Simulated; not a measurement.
Geometry relaxation of Hf₁₂H₂CO₂ (part 1 of 3)

Hf₁₂H₂CO₂ (slab, 17 atoms in the cell), computed with DFT PBE+D3(BJ), scalar-relativistic, plane waves, PAW, no spin polarisation.

The structure derives from an entry of the Crystallography Open Database. The input holds or restrains some coordinates. Forces given for the steps count only the free coordinates. It belongs to a series of runs on one base structure; here: 1 HCOOH a cell, tilted, over a top Hf site.

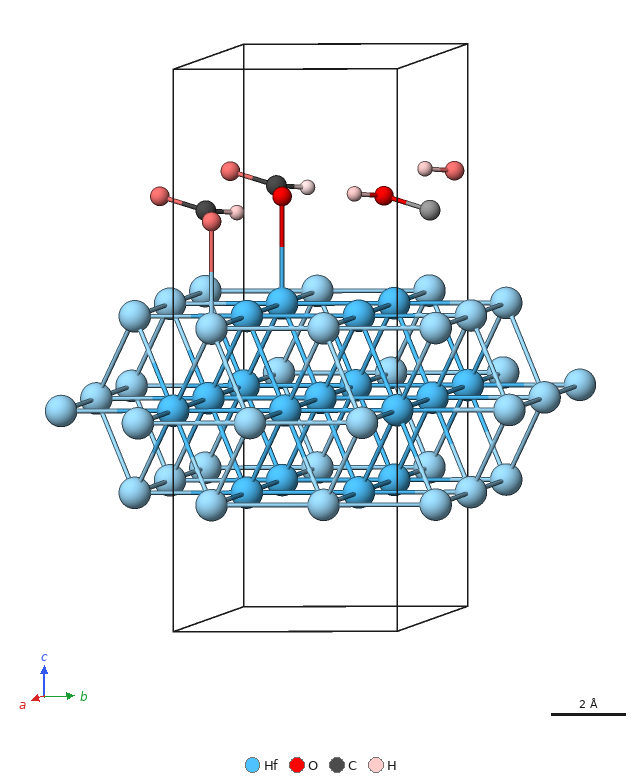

The starting structure (ball-and-stick view of the cell of the calculation, with the vacuum cut short, seen slightly off an axis; neighbours outside the cell are drawn fainter). An atom can appear more than once, as a periodic image.

Input file:
```yaml
crystal:
  lattice:
    - [6.0703438126, 0.0, 0.0]
    - [-2.0234479375, 5.723175032, 0.0]
    - [0.0, 0.0, 23.560614968]
  atoms:
    - { symbol: Hf, position: [0.25, 0.25, 0.3395497108] }
    - { symbol: Hf, position: [0.25, 0.75, 0.3395497108] }
    - { symbol: Hf, position: [0.75, 0.25, 0.3395497108] }
    - { symbol: Hf, position: [0.75, 0.75, 0.3395497108] }
    - { symbol: Hf, position: [0.5, 0.5, 0.4417468701] }
    - { symbol: Hf, position: [0.5, 0.0, 0.4417468701] }
    - { symbol: Hf, position: [0.0, 0.5, 0.4417468701] }
    - { symbol: Hf, position: [0.0, 0.0, 0.4417468701] }
    - { symbol: Hf, position: [0.75, 0.75, 0.5439377115] }
    - { symbol: Hf, position: [0.75, 0.25, 0.5439377115] }
    - { symbol: Hf, position: [0.25, 0.75, 0.5439377115] }
    - { symbol: Hf, position: [0.25, 0.25, 0.5439377115] }
    - { symbol: O, position: [-0.0621417745, -0.079020526, 0.6881784287] }
    - { symbol: C, position: [0.0327352707, 0.1562891361, 0.6741550256] }
    - { symbol: O, position: [0.25, 0.25, 0.667873356] }
    - { symbol: H, position: [0.0416446226, -0.1780165597, 0.6935178479] }
    - { symbol: H, position: [-0.0807296344, 0.2593018279, 0.668616121] }
basis:
  ecutwfc: 420
kpoints:
  mp_grid: { grid: [3, 3, 1] }
hamiltonian:
  xc: pbe
  dispersion: d3bj
scf:
  occupations: { method: gaussian, width: 0.1 }
output:
  forces: true
  eigenvalues: true
  write_density: true
  write_potential: true
  elf: true
  volumetric_format: npy
relax:
  adjacent_minimum: "off"
  f_tol: 0.04
  max_steps: 100
  constraints: [{ sites: [0, 1, 2, 3] }]
efield:
  axis: 3
  dipole_correction: true
  ramp_width: 0.04
```

Hardware: 4 threads of Intel Xeon (Granite Rapids), 16 GiB of memory available, shared host.

Command:
```bash
dft run input.yaml --threads 4 --pin off --max-ram 12288MiB --backend cpu --events-out ev --progress --plain --runs-dir out
```

What the program printed:
```
Engine: dft, x86_64-unknown-linux-gnu
Pseudopotentials: kind: paw
Pseudopotential: Hf, paw, valence charge 26, recommended cutoff 420 eV (normal), Hf.paw
Pseudopotential: O, paw, valence charge 6, recommended cutoff 420 eV (normal), O.paw
Pseudopotential: C, paw, valence charge 4, recommended cutoff 420 eV (normal), C.paw
Pseudopotential: H, paw, valence charge 1, recommended cutoff 420 eV (normal), H.paw
Functional definition: PBE
  parameter kappa = 0.804
  parameter beta = 0.06672455060314922
  exchange = pbe_x(kappa = kappa, mu = beta*pi^2/3)
  correlation = pbe_c(beta = beta)
Crystal: 17 atoms, lattice volume = 818.534 Å³
Basis set: ecut = 420 eV, 16025 PW (Γ), exchange–correlation on 90×90×320 points (8 copies of the dense FFT grid, shifted against one another)
Bands: 198, of which v1, the nominal top of the filled ones, is band 165 counted from 1 (164 counted from 0)
Symmetry: 1 space group operations
Space group: P1 (ITA 1), of the structure as read, at distance tolerance 9.4e-5 Å
k-points: 5 of 9 (time reversal used)
Non-local potential: Hf, projectors of the file, l = 0: 3, l = 1: 2, l = 2: 2, l = 3: 3
Non-local potential: O, projectors of the file, l = 0: 2, l = 1: 2, l = 2: 1
Non-local potential: C, projectors of the file, l = 0: 2, l = 1: 2, l = 2: 1
Non-local potential: H, projectors of the file, l = 0: 2, l = 1: 1
PAW form: soft (Blöchl's): semilocal exchange-correlation on the pseudo side does not see the compensation charge
PAW one-centre angular grid: Hf, 590 points (default); XC on 64 Gauss nodes
PAW one-centre angular grid: O, 110 points (default); XC on 64 Gauss nodes
PAW one-centre angular grid: C, 110 points (default); XC on 64 Gauss nodes
PAW one-centre angular grid: H, 110 points (default); XC on 64 Gauss nodes
Initial density: superposition of atomic densities (neutral atoms: chi_scale 0, normalization atom), corrected by the library's trained network
Initial wavefunctions: pseudopotential atomic-orbital guess
Functional: x = pbe(κ = 0.804, μ = 0.2195149727645171), c = pbe(β = 0.06672455060314922)
SCF iter   1: F=—  HF=-190067.351292 eV  |F-HF|=—  |Δ(HF+E_count)|=         —  Δρ=4.20e-3  dr2=1.64e0  ethr=1.77e-3  p=0.030 e·Å  D=6.70e-3 V/Å  ΔV_dip=-0.16 eV  dr2_dipole=4.14e-2  V_vac-E_F(+/−)=4.18/4.34 eV  ⟨swp⟩=6.2  Hψ=3781  notcnv=0  defer=17
efield: sawtooth ramp at fractional position 0.9965 (placed from the atoms, in the widest stretch of the axis that holds none; the zero of the levels goes with the place), width 0.0400; the density the first Hamiltonian is built on has a dipole p = 0.030 e·Å; the dipole correction subtracts the counter field D = 6.70e-3 V/Å, which shifts the + side's vacuum level by -0.16 eV against the − side's; the planar-averaged density in the ramp window peaks in size at 1.3e-4 e/Å³
preconditioner: auto → LDOS  [metal: Δε(μ)=0.021 eV  Ē_g=16.621 eV  σ=0.100 eV  W_gap=0.12  n_scr=184 (ndim 8)  ℏωp=22.7 eV  f_vac=0.578  D(μ)=36.59/eV (n_scr^D=318)  β→1.0]
SCF iter   2: F=—  HF=-190067.273509 eV  |F-HF|=—  |Δ(HF+E_count)|=   7.78e-2  Δρ=2.78e-3  dr2=2.19e-1  ethr=4.98e-4  p=0.133 e·Å  D=2.94e-2 V/Å  ΔV_dip=-0.69 eV  dr2_dipole=4.35e-3  V_vac-E_F(+/−)=3.69/4.38 eV  ⟨swp⟩=2.0  Hψ=1343  notcnv=0  defer=107
SCF iter   3: F=—  HF=-190067.265879 eV  |F-HF|=—  |Δ(HF+E_count)|=   7.63e-3  Δρ=1.41e-3  dr2=1.50e-1  ethr=6.63e-5  p=0.146 e·Å  D=3.22e-2 V/Å  ΔV_dip=-0.76 eV  dr2_dipole=1.06e-2  V_vac-E_F(+/−)=3.67/4.43 eV  ⟨swp⟩=2.6  Hψ=1664  notcnv=0  defer=107
SCF iter   4: F=—  HF=-190067.258953 eV  |F-HF|=—  |Δ(HF+E_count)|=   6.93e-3  Δρ=5.36e-4  dr2=1.52e-2  ethr=4.53e-5  p=0.161 e·Å  D=3.56e-2 V/Å  ΔV_dip=-0.84 eV  dr2_dipole=9.10e-4  V_vac-E_F(+/−)=3.57/4.41 eV  ⟨swp⟩=2.0  Hψ=1028  notcnv=0  defer=107
SCF iter   5: F=—  HF=-190067.258089 eV  |F-HF|=—  |Δ(HF+E_count)|=   8.63e-4  Δρ=2.28e-4  dr2=1.75e-3  ethr=4.61e-6  p=0.172 e·Å  D=3.80e-2 V/Å  ΔV_dip=-0.89 eV  dr2_dipole=1.32e-4  V_vac-E_F(+/−)=3.52/4.41 eV  ⟨swp⟩=2.0  Hψ=1594  notcnv=0  defer=92
SCF iter   6: F=—  HF=-190067.258094 eV  |F-HF|=—  |Δ(HF+E_count)|=   4.41e-6  Δρ=9.49e-5  dr2=4.71e-4  ethr=5.31e-7  p=0.172 e·Å  D=3.80e-2 V/Å  ΔV_dip=-0.90 eV  dr2_dipole=1.01e-4  V_vac-E_F(+/−)=3.52/4.41 eV  ⟨swp⟩=2.0  Hψ=1563  notcnv=0  defer=90
SCF iter   7: F=—  HF=-190067.258135 eV  |F-HF|=—  |Δ(HF+E_count)|=   4.18e-5  Δρ=4.02e-5  dr2=4.85e-5  ethr=1.43e-7  p=0.172 e·Å  D=3.81e-2 V/Å  ΔV_dip=-0.90 eV  dr2_dipole=3.29e-9  V_vac-E_F(+/−)=3.51/4.41 eV  ⟨swp⟩=2.0  Hψ=1029  notcnv=0  defer=90
SCF iter   8: F=-190067.258142 eV  HF=-190067.258146 eV  |F-HF|=4.25e-6  |Δ(HF+E_count)|=   1.05e-5  Δρ=1.59e-5  dr2=7.48e-6  ethr=1.21e-8  p=0.172 e·Å  D=3.81e-2 V/Å  ΔV_dip=-0.90 eV  dr2_dipole=1.89e-7  V_vac-E_F(+/−)=3.51/4.41 eV  ⟨swp⟩=23.0  Hψ=12436  notcnv=0
SCF 1 converged in 8 iterations: F = -190067.258142 eV  dr2 = 7.48e-6
  greatest PAW one-centre occupation: 0.998 electrons in one spin orbital (limit 2), on the Hf atom at site 9 (counted from 0), in its partial waves of l = 0
relax step   1: F+E_penalty+E_count = -190067.25814155 eV  Δ(F+E_penalty+E_count) = +0.000e0 eV  max|allowed force component| = 4.225e0 eV/Å  Δτ_max = 0.0000 Å  (8 SCF iters, dr2 threshold 4.00e-5 eV, accepted)
Initial density: handed on by an earlier stage of this run
Initial wavefunctions: those handed on with the density
iter 1 solved again at ethr=2.64e-4 eV; its pass at ethr=3.10e-3 eV (dr2=8.72e-1 eV) is discarded
SCF iter   1: F=—  HF=-190067.878502 eV  |F-HF|=—  |Δ(HF+E_count)|=         —  Δρ=7.29e-3  dr2=8.84e-1  ethr=2.64e-4  p=0.172 e·Å  D=3.81e-2 V/Å  ΔV_dip=-0.90 eV  dr2_dipole=5.18e-2  V_vac-E_F(+/−)=3.51/4.41 eV  ⟨swp⟩=2.0  Hψ=3397  notcnv=0  defer=105
efield: sawtooth ramp at fractional position 0.9965 (handed on by an earlier solve), width 0.0400; the density the first Hamiltonian is built on has a dipole p = 0.172 e·Å; the dipole correction subtracts the counter field D = 3.81e-2 V/Å, which shifts the + side's vacuum level by -0.90 eV against the − side's; the planar-averaged density in the ramp window peaks in size at 2.2e-6 e/Å³
preconditioner: auto → LDOS  [metal: Δε(μ)=0.039 eV  Ē_g=16.624 eV  σ=0.100 eV  W_gap=0.22  n_scr=184 (ndim 8)  ℏωp=22.7 eV  f_vac=0.578  D(μ)=32.27/eV (n_scr^D=270)  β→1.0]
SCF iter   2: F=—  HF=-190067.813170 eV  |F-HF|=—  |Δ(HF+E_count)|=   6.53e-2  Δρ=3.31e-3  dr2=1.76e-1  ethr=2.64e-4  p=0.182 e·Å  D=4.03e-2 V/Å  ΔV_dip=-0.95 eV  dr2_dipole=1.50e-3  V_vac-E_F(+/−)=3.47/4.42 eV  ⟨swp⟩=2.0  Hψ=1766  notcnv=0  defer=105
SCF iter   3: F=—  HF=-190067.790221 eV  |F-HF|=—  |Δ(HF+E_count)|=   2.29e-2  Δρ=1.11e-3  dr2=3.20e-2  ethr=5.33e-5  p=0.169 e·Å  D=3.73e-2 V/Å  ΔV_dip=-0.88 eV  dr2_dipole=2.19e-3  V_vac-E_F(+/−)=3.54/4.42 eV  ⟨swp⟩=2.0  Hψ=2023  notcnv=0  defer=106
SCF iter   4: F=—  HF=-190067.786186 eV  |F-HF|=—  |Δ(HF+E_count)|=   4.04e-3  Δρ=4.50e-4  dr2=7.29e-3  ethr=9.69e-6  p=0.168 e·Å  D=3.71e-2 V/Å  ΔV_dip=-0.88 eV  dr2_dipole=1.02e-3  V_vac-E_F(+/−)=3.55/4.42 eV  ⟨swp⟩=2.0  Hψ=1707  notcnv=0  defer=106
SCF iter   5: F=—  HF=-190067.785655 eV  |F-HF|=—  |Δ(HF+E_count)|=   5.31e-4  Δρ=1.52e-4  dr2=2.75e-4  ethr=2.21e-6  p=0.169 e·Å  D=3.73e-2 V/Å  ΔV_dip=-0.88 eV  dr2_dipole=1.67e-6  V_vac-E_F(+/−)=3.54/4.42 eV  ⟨swp⟩=2.0  Hψ=1704  notcnv=0  defer=106
SCF iter   6: F=—  HF=-190067.785654 eV  |F-HF|=—  |Δ(HF+E_count)|=   1.08e-7  Δρ=7.84e-5  dr2=1.01e-4  ethr=8.35e-8  p=0.169 e·Å  D=3.73e-2 V/Å  ΔV_dip=-0.88 eV  dr2_dipole=5.40e-7  V_vac-E_F(+/−)=3.54/4.42 eV  ⟨swp⟩=2.4  Hψ=1717  notcnv=0  defer=106
SCF iter   7: F=-190067.785637 eV  HF=-190067.785663 eV  |F-HF|=2.55e-5  |Δ(HF+E_count)|=   8.27e-6  Δρ=3.29e-5  dr2=3.03e-5  ethr=3.03e-8  p=0.169 e·Å  D=3.74e-2 V/Å  ΔV_dip=-0.88 eV  dr2_dipole=4.52e-6  V_vac-E_F(+/−)=3.54/4.42 eV  ⟨swp⟩=20.4  Hψ=11830  notcnv=0
SCF 2 converged in 7 iterations: F = -190067.785637 eV  dr2 = 3.03e-5
  greatest PAW one-centre occupation: 0.998 electrons in one spin orbital (limit 2), on the Hf atom at site 4 (counted from 0), in its partial waves of l = 0
relax step   2: F+E_penalty+E_count = -190067.78563726 eV  Δ(F+E_penalty+E_count) = -5.275e-1 eV  max|allowed force component| = 1.046e0 eV/Å  Δτ_max = 0.1934 Å  (7 SCF iters, dr2 threshold 1.00e-4 eV, accepted)
[... from here on the SCF iterations and repeated set-up lines of each step are left out, up to the last step ...]
SCF 3 converged in 7 iterations: F = -190068.177187 eV  dr2 = 3.75e-5
relax step   3: F+E_penalty+E_count = -190068.17718717 eV  Δ(F+E_penalty+E_count) = -3.915e-1 eV  max|allowed force component| = 2.604e0 eV/Å  Δτ_max = 0.1952 Å  (7 SCF iters, dr2 threshold 6.84e-5 eV, accepted)
SCF 4 converged in 7 iterations: F = -190068.308099 eV  dr2 = 6.69e-5
relax step   4: F+E_penalty+E_count = -190068.30809935 eV  Δ(F+E_penalty+E_count) = -1.309e-1 eV  max|allowed force component| = 4.166e0 eV/Å  Δτ_max = 0.1951 Å  (7 SCF iters, dr2 threshold 1.00e-4 eV, accepted)
SCF 5 converged in 7 iterations: F = -190068.779518 eV  dr2 = 4.07e-5
relax step   5: F+E_penalty+E_count = -190068.77951790 eV  Δ(F+E_penalty+E_count) = -4.714e-1 eV  max|allowed force component| = 2.722e0 eV/Å  Δτ_max = 0.1909 Å  (7 SCF iters, dr2 threshold 1.00e-4 eV, accepted)
SCF 6 converged in 6 iterations: F = -190069.132301 eV  dr2 = 7.61e-5
relax step   6: F+E_penalty+E_count = -190069.13230088 eV  Δ(F+E_penalty+E_count) = -3.528e-1 eV  max|allowed force component| = 8.578e-1 eV/Å  Δτ_max = 0.1946 Å  (6 SCF iters, dr2 threshold 1.00e-4 eV, accepted)
SCF 7 converged in 6 iterations: F = -190069.599306 eV  dr2 = 3.08e-5
relax step   7: F+E_penalty+E_count = -190069.59930578 eV  Δ(F+E_penalty+E_count) = -4.670e-1 eV  max|allowed force component| = 1.154e0 eV/Å  Δτ_max = 0.1951 Å  (6 SCF iters, dr2 threshold 7.31e-5 eV, accepted)
SCF 8 converged in 6 iterations: F = -190070.052882 eV  dr2 = 2.39e-5
relax step   8: F+E_penalty+E_count = -190070.05288169 eV  Δ(F+E_penalty+E_count) = -4.536e-1 eV  max|allowed force component| = 1.269e0 eV/Å  Δτ_max = 0.1935 Å  (6 SCF iters, dr2 threshold 1.00e-4 eV, accepted)
SCF 9 converged in 6 iterations: F = -190070.369229 eV  dr2 = 2.09e-5
relax step   9: F+E_penalty+E_count = -190070.36922869 eV  Δ(F+E_penalty+E_count) = -3.163e-1 eV  max|allowed force component| = 1.270e0 eV/Å  Δτ_max = 0.1950 Å  (6 SCF iters, dr2 threshold 1.00e-4 eV, accepted)
SCF 10 converged in 6 iterations: F = -190070.648755 eV  dr2 = 2.11e-5
relax step  10: F+E_penalty+E_count = -190070.64875476 eV  Δ(F+E_penalty+E_count) = -2.795e-1 eV  max|allowed force component| = 1.026e0 eV/Å  Δτ_max = 0.1950 Å  (6 SCF iters, dr2 threshold 1.00e-4 eV, accepted)
SCF 11 converged in 6 iterations: F = -190070.786100 eV  dr2 = 2.79e-5
relax step  11: F+E_penalty+E_count = -190070.78610041 eV  Δ(F+E_penalty+E_count) = -1.373e-1 eV  max|allowed force component| = 4.777e-1 eV/Å  Δτ_max = 0.1948 Å  (6 SCF iters, dr2 threshold 1.00e-4 eV, accepted)
SCF 12 converged in 5 iterations: F = -190070.808409 eV  dr2 = 4.21e-5
relax step  12: F+E_penalty+E_count = -190070.80840947 eV  Δ(F+E_penalty+E_count) = -2.231e-2 eV  max|allowed force component| = 3.044e-1 eV/Å  Δτ_max = 0.1521 Å  (5 SCF iters, dr2 threshold 4.95e-5 eV, accepted)
SCF 13 converged in 6 iterations: F = -190070.793971 eV  dr2 = 1.13e-5
relax step  13: F+E_penalty+E_count = -190070.79397056 eV  Δ(F+E_penalty+E_count) = +1.444e-2 eV  max|allowed force component| = 5.228e-1 eV/Å  Δτ_max = 0.2000 Å  (6 SCF iters, dr2 threshold 2.01e-5 eV, rejected (line search))
SCF 14 converged in 9 iterations: F = -190070.820967 eV  dr2 = 2.00e-8
relax step  14: F+E_penalty+E_count = -190070.82096680 eV  Δ(F+E_penalty+E_count) = -1.256e-2 eV  max|allowed force component| = 5.317e-2 eV/Å  Δτ_max = 0.0853 Å  (9 SCF iters, accepted)
SCF 15 converged in 7 iterations: F = -190070.821510 eV  dr2 = 1.02e-8
relax step  15: F+E_penalty+E_count = -190070.82151038 eV  Δ(F+E_penalty+E_count) = -5.436e-4 eV  max|allowed force component| = 5.393e-2 eV/Å  Δτ_max = 0.0158 Å  (7 SCF iters, accepted)
SCF iter   1: F=—  HF=-190070.822728 eV  |F-HF|=—  |Δ(HF+E_count)|=         —  Δρ=7.10e-4  dr2=2.65e-3  ethr=8.73e-6  p=0.170 e·Å  D=3.75e-2 V/Å  ΔV_dip=-0.88 eV  dr2_dipole=1.61e-5  V_vac-E_F(+/−)=3.49/4.37 eV  ⟨swp⟩=3.0  Hψ=1832  notcnv=0  defer=73
efield: sawtooth ramp at fractional position 0.9965 (handed on by an earlier solve), width 0.0400; the density the first Hamiltonian is built on has a dipole p = 0.170 e·Å; the dipole correction subtracts the counter field D = 3.75e-2 V/Å, which shifts the + side's vacuum level by -0.88 eV against the − side's; the planar-averaged density in the ramp window peaks in size at 1.9e-6 e/Å³
preconditioner: auto → LDOS  [metal: Δε(μ)=0.085 eV  Ē_g=16.755 eV  σ=0.100 eV  W_gap=0.43  n_scr=184 (ndim 8)  ℏωp=22.7 eV  f_vac=0.593  D(μ)=12.08/eV (n_scr^D=62)  β→1.0]
SCF iter   2: F=—  HF=-190070.822525 eV  |F-HF|=—  |Δ(HF+E_count)|=   2.03e-4  Δρ=2.77e-4  dr2=9.35e-4  ethr=8.04e-7  p=0.168 e·Å  D=3.72e-2 V/Å  ΔV_dip=-0.88 eV  dr2_dipole=1.08e-8  V_vac-E_F(+/−)=3.49/4.37 eV  ⟨swp⟩=3.0  Hψ=1951  notcnv=0  defer=73
SCF iter   3: F=—  HF=-190070.822344 eV  |F-HF|=—  |Δ(HF+E_count)|=   1.80e-4  Δρ=1.02e-4  dr2=1.33e-4  ethr=2.83e-7  p=0.170 e·Å  D=3.76e-2 V/Å  ΔV_dip=-0.88 eV  dr2_dipole=9.19e-9  V_vac-E_F(+/−)=3.49/4.37 eV  ⟨swp⟩=2.8  Hψ=1661  notcnv=0  defer=73
SCF iter   4: F=—  HF=-190070.822329 eV  |F-HF|=—  |Δ(HF+E_count)|=   1.50e-5  Δρ=2.01e-5  dr2=3.29e-6  ethr=4.04e-8  p=0.170 e·Å  D=3.75e-2 V/Å  ΔV_dip=-0.88 eV  dr2_dipole=5.64e-8  V_vac-E_F(+/−)=3.49/4.37 eV  ⟨swp⟩=2.8  Hψ=1658  notcnv=0  defer=73
SCF iter   5: F=—  HF=-190070.821942 eV  |F-HF|=—  |Δ(HF+E_count)|=   3.87e-4  Δρ=6.99e-6  dr2=4.02e-7  ethr=9.98e-10  p=0.170 e·Å  D=3.75e-2 V/Å  ΔV_dip=-0.88 eV  dr2_dipole=4.56e-9  V_vac-E_F(+/−)=3.49/4.37 eV  ⟨swp⟩=3.0  Hψ=1943  notcnv=0  defer=73
SCF iter   6: F=-190070.821942 eV  HF=-190070.821942 eV  |F-HF|=3.57e-8  |Δ(HF+E_count)|=   1.79e-7  Δρ=2.55e-6  dr2=6.49e-8  ethr=3.03e-11  p=0.170 e·Å  D=3.75e-2 V/Å  ΔV_dip=-0.88 eV  dr2_dipole=4.08e-10  V_vac-E_F(+/−)=3.49/4.37 eV  ⟨swp⟩=18.0  Hψ=9870  notcnv=0
SCF 16 converged in 6 iterations: F = -190070.821942 eV  dr2 = 6.49e-8
relax step  16: F+E_penalty+E_count = -190070.82194215 eV  Δ(F+E_penalty+E_count) = -4.318e-4 eV  max|allowed force component| = 2.998e-2 eV/Å  Δτ_max = 0.0137 Å  (6 SCF iters, accepted)
```

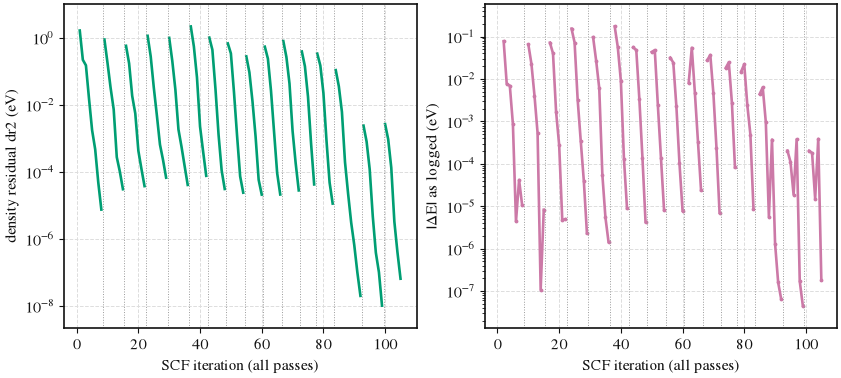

Convergence of the self-consistent field: density residual dr2 and size of the energy change against the SCF iteration. The dotted lines part the SCF passes of the relaxation: geometry steps, rejected trials and re-solves on a re-selected basis. The 16 passes take 5 to 9 iterations each, 105 in all.

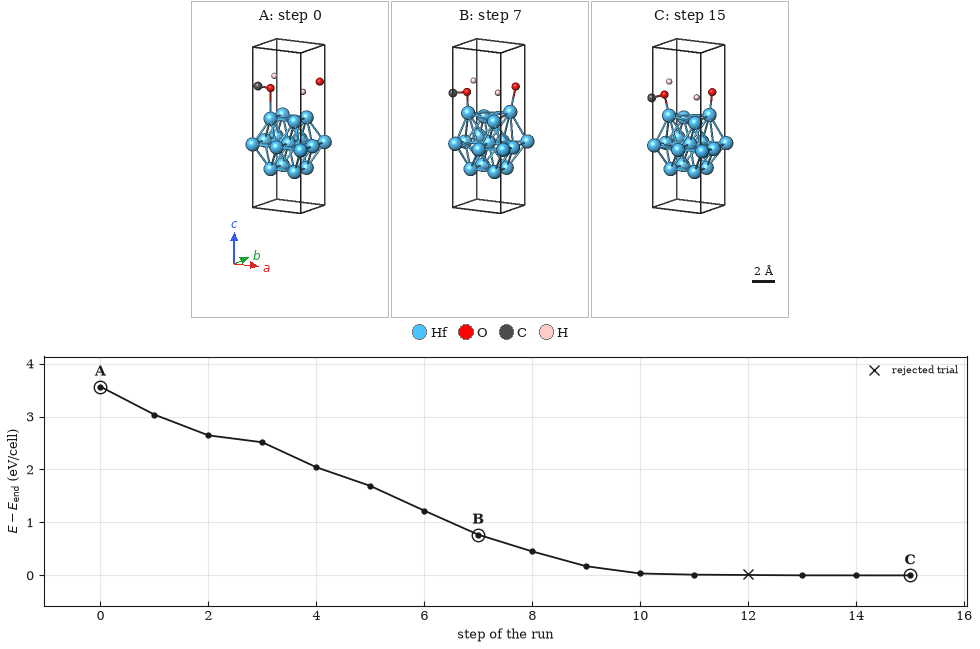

Frames of the restrained relaxation (ball-and-stick view of the cell of the calculation, with the vacuum cut short, seen slightly off an axis) above the curves, on which the letters mark them (the first geometry is step 0 here and step 1 in the log).

Run time: the PBE+D3(BJ) relaxation behind this (17 atoms in its input) took 4.4 min on 4 threads of Intel Xeon 6975P-C (Granite Rapids). The machine was shared with other jobs. The program was a development build.
